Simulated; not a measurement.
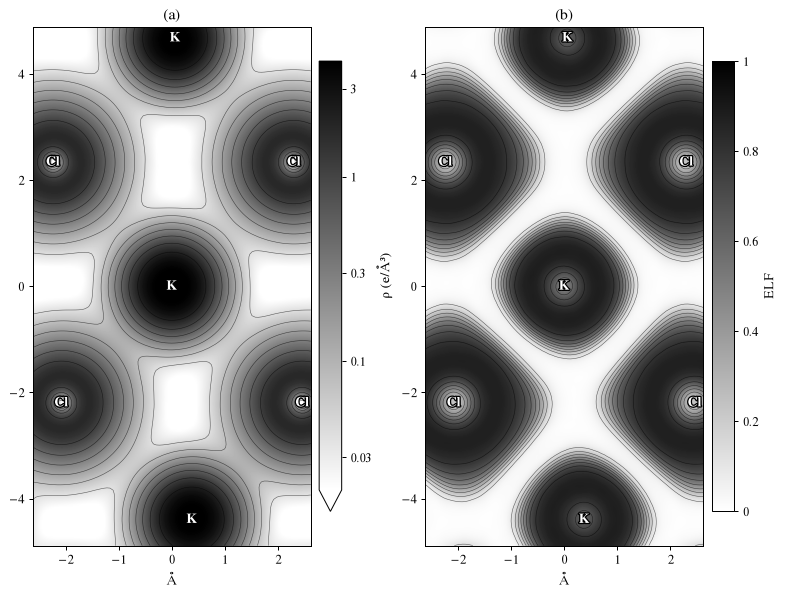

Figure 1: KCl. (a) valence charge density (pseudo); (b) ELF on the (101̄) plane of the conventional cell.

Space group P-1; changed on purpose from its base cell (mode 4 frozen in at -0.166 Å, strain +e along z and -e/2 along x and y +0.0233).

Computed with DFT PBE, scalar-relativistic, plane waves, PAW.

The density is the valence pseudo-density of a PAW calculation; it isn't the true density close to the nuclei.

What does the map show?

Answer.
- The section cuts through K and Cl sites.
- K–Cl (3.03 Å): the density is about 0.11 e/Å³ at the midpoint; the ELF peaks at about 0.85 in the valence shell of Cl, 0.8 Å from its nucleus, and drops to about 0.05 between the two atoms (a largely ionic contact).
- K–Cl (3.24 Å): the density is about 0.08 e/Å³ at the midpoint; the ELF is about 0.05 at the midpoint (an ionic contact with no shared pair).
- K–Cl (3.28 Å): the density is about 0.07 e/Å³ at the midpoint; the ELF is about 0.05 at the midpoint: a closed-shell, largely ionic contact.
- Between the atoms the lowest density in this plane is 0.01 e/Å³.
- The features right at K lie inside the PAW spheres, where the map follows smoothed inner orbitals and isn't to be read closely.

Does the calculation give a band gap?

Answer. It is gapped, with a Kohn–Sham gap of 5.0 eV on the k-point mesh (the band edges may lie off the mesh, which would make the gap smaller).

Time and hardware: the PBE single point behind this (4 atoms in its input) took 39 s of wall time on one thread of Arm Neoverse N1, with a peak memory of 0.48 GiB. Launch command: `dft run input.yaml --threads 1 --pin off --max-ram 2048MiB --backend cpu --events-out ev --progress --plain --runs-dir out`. The host was shared with other jobs. The program was a development build.
